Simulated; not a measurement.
# Single-point calculation, with input and output: Ca3Hg

- system: Ca3Hg (Pm-3m, 4 atoms in the cell)
- method: DFT r2SCAN, scalar-relativistic, plane waves, PAW, no spin polarisation

The structure derives from a Materials Project entry. Figures and captions count atoms from 1; the log counts them from 0 in places.

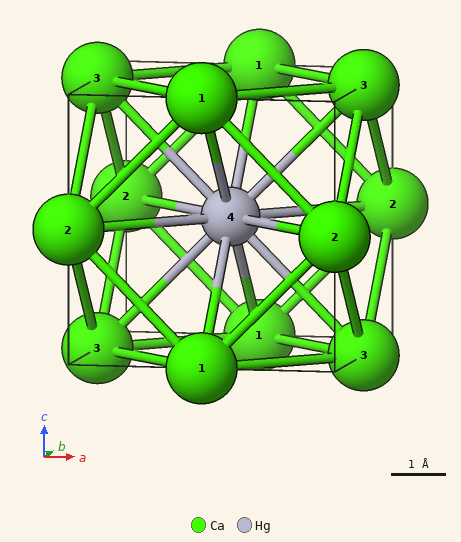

*The structure as given in the input (ball-and-stick view of the cell of the calculation, seen slightly off an axis; atoms are numbered from 1 in the order of the input).*

Near neighbours in the crystal (not all of them lie inside the picture): Ca has 8 Ca at 3.61 Å and 4 Hg at 3.61 Å; Hg has 12 Ca at 3.61 Å.

## Input
```yaml
crystal:
  lattice:
    - [5.100185, 0.0, 0.0]
    - [0.0, 5.100185, 0.0]
    - [0.0, 0.0, 5.100185]
  atoms:
    - { symbol: Ca, position: [0.5, 0.0, 0.0] }
    - { symbol: Ca, position: [0.0, 0.0, 0.5] }
    - { symbol: Ca, position: [0.0, 0.5, 0.0] }
    - { symbol: Hg, position: [0.5, 0.5, 0.5] }
basis:
  ecutwfc: 500
  fft_grid_basis: typed
kpoints:
  mp_grid: { grid: [8, 8, 8] }
hamiltonian:
  xc: r2scan
scf:
  occupations: { method: gaussian, width: 0.05 }
output:
  forces: true
  stress: true
  eigenvalues: true
  bader: true
  write_density: true
  volumetric_format: npy
  elf: true
```

Run on 2 threads of Arm Neoverse N1, 24 GiB of memory available, shared host.

Launched with:
```bash
dft run input.yaml --threads 2 --pin off --max-ram 5120MiB --backend cpu --events-out ev --progress --plain --runs-dir out
```

## Log
```
Engine: dft, aarch64-unknown-linux-gnu
Pseudopotentials: kind: paw
Pseudopotential: Ca, paw, valence charge 10, recommended cutoff 500 eV (meta_gga), Ca.paw
Pseudopotential: Hg, paw, valence charge 20, recommended cutoff 500 eV (meta_gga), Hg.paw
Functional definition: r2SCAN
  parameter k0 = 0.174
  parameter k1 = 0.065
  parameter a1 = 4.9479
  exchange = r2scan_x(k0 = k0, k1 = k1, a1 = a1)
  correlation = r2scan_c
Crystal: 4 atoms, lattice volume = 132.665 Å³
Basis set: ecut = 500 eV, 3407 PW (Γ), exchange–correlation on 160×160×160 points (64 copies of the dense FFT grid, shifted against one another)
Bands: 30, of which v1, the nominal top of the filled ones, is band 25 counted from 1 (24 counted from 0)
Symmetry: 48 space group operations
Space group: Pm-3m (ITA 221), of the structure as read, at distance tolerance 5.1e-5 Å
k-points: 35 of 512
Non-local potential: Ca, projectors of the file, l = 0: 3, l = 1: 2, l = 2: 2
Non-local potential: Hg, projectors of the file, l = 0: 3, l = 1: 2, l = 2: 2, l = 3: 1
PAW form: soft (Blöchl's): semilocal exchange-correlation on the pseudo side does not see the compensation charge
PAW frozen core: Ca, regenerated for the run's functional (the file was generated under x = pbe(κ = 0.804, μ = 0.2195149727645171), c = pbe(β = 0.06672455060314922))
PAW frozen core: Hg, regenerated for the run's functional (the file was generated under x = pbe(κ = 0.804, μ = 0.2195149727645171), c = pbe(β = 0.06672455060314922))
PAW one-centre angular grid: Ca, 302 points (default); XC on 160 Gauss nodes
PAW one-centre angular grid: Hg, 590 points (default); XC on 160 Gauss nodes
Initial density: superposition of atomic densities (neutral atoms: chi_scale 0, normalization atom), corrected by the library's trained network
Initial wavefunctions: pseudopotential atomic-orbital guess
Functional: x = r2scan, c = r2scan; τ floored in thin density (d = 2e-4 eV/Å³)
SCF iter   1: F=—  HF=-19293.540826 eV  |F-HF|=—  |Δ(HF+E_count)|=         —  Δρ=6.94e-3  dr2=1.37e-1  dr2_τ=9.39e-3  ethr=1.77e-3  ⟨swp⟩=9.0  Hψ=5068  notcnv=0
preconditioner: auto → Resta (q_TF=auto, 2.319 Å⁻¹)  ε∞=5.4  [insulator: Δε(μ)=0.052 eV  Ē_g=6.539 eV  σ=0.050 eV  W_gap=0.52  n_scr=26 (ndim 8)  ℏωp=13.7 eV  f_vac=0.000  D(μ)=3.68/eV (n_scr^D=26)  ε∞_Penn≈5.4]
SCF iter   2: F=—  HF=-19293.617609 eV  |F-HF|=—  |Δ(HF+E_count)|=   7.68e-2  Δρ=3.27e-3  dr2=2.70e-2  dr2_τ=1.60e-3  ethr=2.74e-4  ⟨swp⟩=3.3  Hψ=2042  notcnv=0  defer=22
preconditioner: auto → Kerker (q_TF=auto, 2.319 Å⁻¹)  [metal: Δε(μ)=0.029 eV  Ē_g=6.353 eV  σ=0.050 eV  W_gap=0.31  n_scr=26 (ndim 8)  ℏωp=13.7 eV  f_vac=0.000  D(μ)=2.79/eV (n_scr^D=18)]
SCF iter   3: F=—  HF=-19293.614800 eV  |F-HF|=—  |Δ(HF+E_count)|=   2.81e-3  Δρ=1.24e-3  dr2=3.60e-3  dr2_τ=1.14e-4  ethr=5.40e-5  ⟨swp⟩=2.7  Hψ=1654  notcnv=0  defer=22
SCF iter   4: F=—  HF=-19293.614976 eV  |F-HF|=—  |Δ(HF+E_count)|=   1.76e-4  Δρ=3.55e-4  dr2=2.45e-4  dr2_τ=7.26e-6  ethr=7.20e-6  ⟨swp⟩=3.0  Hψ=1679  notcnv=0  defer=22
SCF iter   5: F=—  HF=-19293.615026 eV  |F-HF|=—  |Δ(HF+E_count)|=   4.99e-5  Δρ=8.46e-5  dr2=1.33e-5  dr2_τ=3.25e-7  ethr=4.90e-7  ⟨swp⟩=3.0  Hψ=1655  notcnv=0  defer=22
SCF iter   6: F=—  HF=-19293.615026 eV  |F-HF|=—  |Δ(HF+E_count)|=   1.33e-7  Δρ=2.73e-5  dr2=1.44e-6  dr2_τ=1.11e-7  ethr=2.67e-8  ⟨swp⟩=2.0  Hψ=1354  notcnv=0  defer=22
SCF iter   7: F=-19293.615027 eV  HF=-19293.615027 eV  |F-HF|=4.16e-8  |Δ(HF+E_count)|=   3.14e-7  Δρ=6.22e-6  dr2=7.18e-8  dr2_τ=5.97e-9  ethr=2.00e-10  ⟨swp⟩=6.6  Hψ=5041  notcnv=0
SCF 1 converged in 7 iterations: F = -19293.615027 eV  dr2 = 7.18e-8
  greatest PAW one-centre occupation: 1.001 electrons in one spin orbital (limit 2), on the Hg atom at site 3 (counted from 0), in its partial waves of l = 0
SCF converged after 7 iterations
Free energy (F): -19293.615027 eV
Harris-Foulkes:  -19293.615027 eV  (|F-HF|=4.16e-8)
Internal energy: -19293.611778 eV  (E = F + TS)
E sigma→0 (E₀):  -19293.613402 eV
Entropy (-TS):   -0.003249 eV (-0.812 meV/atom)
Fermi energy:    7.602595 eV
--- Per-component energies (eV) ---
  E_band       = -1023.977425
  E_kinetic    = 1431.023060
  E_local      = -5788.054752  (includes V_loc(G=0)·N_el)
  E_nonlocal   = 261.512481
  E_hartree    = 2262.786508
  E_xc         = -615.022459
  E_vxc        = -867.710677  (∫ρ·V_xc dr)
  E_paw        = -12561.099420  (= ΣΔE_a)
  E_vpaw       = -641.978257  (= ΣTr[D̂ρ^β])
  E_aug_tail   = 0.000372  (compensation charges beyond the density's cutoff)
  E_vtau       = 55.664356  (kinetic-family band-sum trace: ∫τ·v_τ [+ j·A + Jᵃ·Aᵃ] dr)
  E_ewald      = -4283.946645
  E_core_change = -0.810924  (= ΣΔE_core)
  E_smearing   = -0.003249  (= −TS)
  E_closure    = -0.000000  (closes the sum)
  Σ components = -19293.615027   (vs F -19293.615027, Δ=0.00e0)
--- Forces (eV/Å), atoms counted from 1 ---
  atom   1  Ca    -0.00000000    -0.00000000     0.00000000
  atom   2  Ca     0.00000000    -0.00000000     0.00000000
  atom   3  Ca     0.00000000     0.00000000    -0.00000000
  atom   4  Hg     0.00000000     0.00000000     0.00000000
  max |Σ_I F_I| component: 1.85e-28 eV/Å
--- Stress (GPa, compression-positive) ---
       -0.514215       0.000000      -0.000000
       -0.000000      -0.514215       0.000000
       -0.000000       0.000000      -0.514215
  P = ⅓ Tr σ = -0.5142 GPa (-5.142 kbar)
--- Band table (eV; the first three rows and the last of 35) ---
  k-point 0: bands = ["-109.8772", "-57.6612", "-57.6612", "-57.6612", "-36.0147", "-35.9750", "-35.9750", "-16.2195", "-16.2195", "-16.2195", "-16.0958", "-16.0958", "-16.0958", "-16.0088", "-16.0088", "-16.0088", "0.3731", "0.3731", "0.4121", "0.4121", "0.4121", "1.3738", "5.8999", "8.3453", "8.3453", "8.4980", "8.4980", "8.4980", "8.9184", "8.9184"]
  k-point 1: bands = ["-109.8772", "-57.6612", "-57.6612", "-57.6612", "-36.0133", "-35.9763", "-35.9750", "-16.2149", "-16.2149", "-16.2127", "-16.0973", "-16.0973", "-16.0964", "-16.0175", "-16.0120", "-16.0120", "0.3768", "0.3850", "0.4131", "0.4133", "0.4133", "1.4644", "5.8438", "7.5971", "8.3656", "8.3656", "8.4399", "8.9467", "9.0417", "9.0417"]
  k-point 2: bands = ["-109.8772", "-57.6612", "-57.6612", "-57.6612", "-36.0096", "-35.9800", "-35.9749", "-16.2025", "-16.2025", "-16.1928", "-16.1021", "-16.1021", "-16.0979", "-16.0415", "-16.0200", "-16.0200", "0.3856", "0.4121", "0.4153", "0.4162", "0.4162", "1.7213", "5.4691", "7.1792", "8.1603", "8.1603", "8.7066", "9.0214", "9.2354", "9.2354"]
  k-point 34: bands = ["-109.8771", "-57.6612", "-57.6612", "-57.6612", "-35.9879", "-35.9879", "-35.9879", "-16.2862", "-16.2080", "-16.2080", "-16.2080", "-16.0274", "-16.0274", "-16.0274", "-16.0055", "-16.0055", "0.3664", "0.3664", "0.3664", "0.5026", "0.5026", "2.9330", "7.0152", "7.0152", "7.0152", "7.4595", "7.4595", "7.4595", "7.6838", "10.3694"]
--- Bader charges: 4 sites ---
  site symbol  charge [e]  shift [e] shared [e]
     0     Ca      1.1191     0.0000     0.7990
     1     Ca      1.1191     0.0000     0.7990
     2     Ca      1.1191     0.0000     0.7990
     3     Hg     -2.3959     0.0000    -2.3970
  maxima off the nuclei: 1, with 0.9614 electrons
  on the straight line to a nucleus their density falls by 6.0e-2 of itself; PAW files or a low cutoff
  can make one that falls by little (a run on other files and one at a higher cutoff tell): if they did, read the shared
  charge, to which what the maxima have on the atom's side is counted
  estimated error of the sums over rays = 4.8e-4 e
```

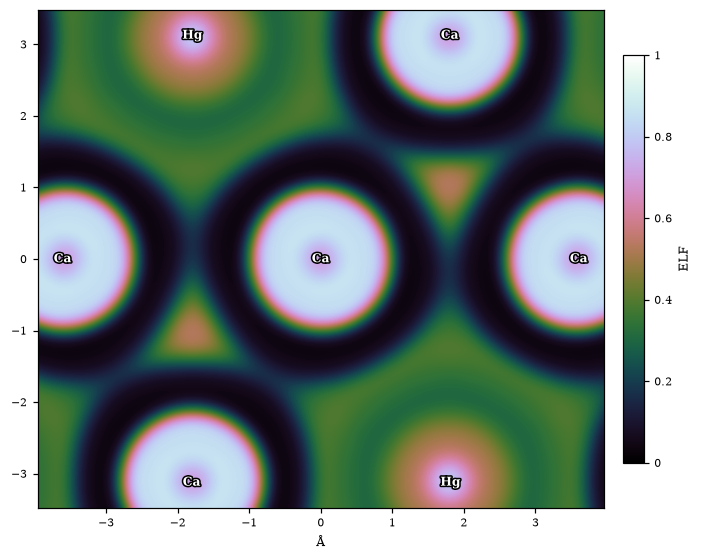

*ELF on the (111) plane of the conventional cell.*

Atoms in the plane: Ca and Hg. Ca–Ca (3.61 Å): the ELF is about 0.20 at the midpoint (no shared electron pair). Ca–Hg (3.61 Å): the ELF is about 0.35 at the midpoint (no localised pair between them). The strong features right at Ca and Hg lie inside the PAW spheres (semicore, d or f shells) and say nothing about bonding. In a PAW calculation such maps are meaningful between the atoms, not at the nuclei.

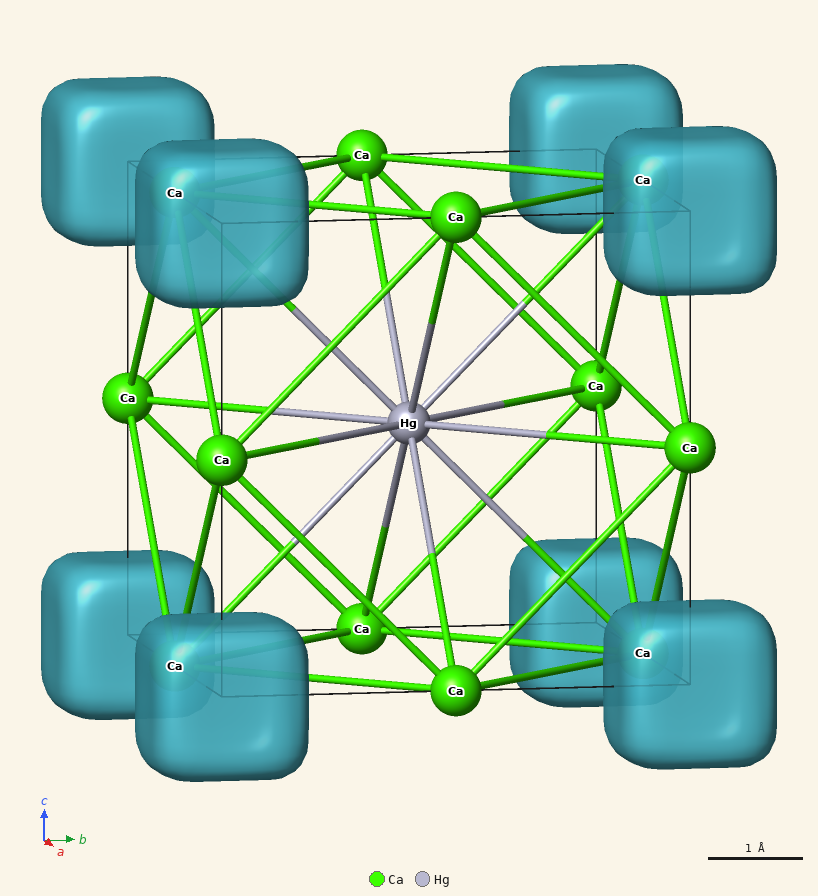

*Isosurface of the ELF at 0.7 (cyan), seen slightly off an axis. Core shells and regions of very low density are left out. Sticks mark near contacts. The outline is the cell set on symmetry axes.*

Profiles from the grid: Ca–Ca (3.61 Å): the ELF is about 0.20 at the midpoint; no shared electron pair. Ca–Hg (3.61 Å): the ELF is about 0.35 at the midpoint; no localised pair between them.

## Results in brief

| quantity | value |
| --- | --- |
| outcome | converged |
| space group (tolerance 0.01 Å) | Pm-3m (221) |
| electrons treated | 50 |
| free energy | −19293.6150 eV |
| Fermi energy | 7.603 eV |
| gap on the k-point mesh | none (metallic) |
| pressure | −0.51 GPa |
| largest force (length of the vector) | under 0.001 eV/Å |
| wall time | 32 s (CPU time 63 s) |
| peak memory | 0.7 GiB |

## Notes

Spin–orbit coupling is left out, which matters for Hg.
